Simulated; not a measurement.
# Phonon branches of ZrN

ZrN (space group Fm3̄m, No. 225), a = 4.595 Å. The plot shows phonons computed with PBE by density-functional perturbation theory on 4 × 4 × 4 wavevectors (a plane-wave cutoff of 420 eV and 12 × 12 × 12 k-points), at the computed lattice constants. Acoustic and optical branches have colours of their own. The density of states beside it is slightly smoothed.

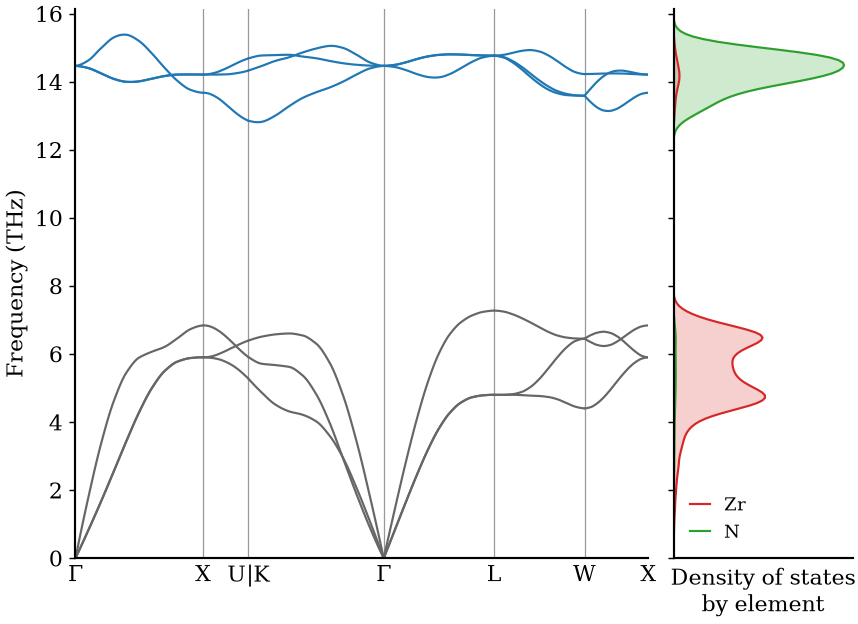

With two atoms in the primitive cell there are six branches, three of them acoustic. Between 7.28 and 12.82 THz there are no modes; this gap parts the acoustic from the optical branches. Under the gap Zr carries about 95 % of the kinetic energy, over it N carries about 95 %. The slopes of the acoustic branches next to Γ give speeds of sound towards X of 3.8 km/s for the two transverse waves and 8.2 km/s for the longitudinal one. Along Γ–X, for example, the two lowest branches coincide: they are the transverse acoustic pair, which reaches 5.90 THz at X. With these modes the heat capacity at 300 K is 80 % of the Dulong–Petit value.

The run (DFPT phonons and electron-phonon coupling, PBE, ZrN, 2 atoms, k-mesh 12×12×12, cutoff 420 eV, q-mesh 4×4×4, dense mesh 16×16×16) took 3.2 min on 8 threads of Arm Neoverse V1, shared host.
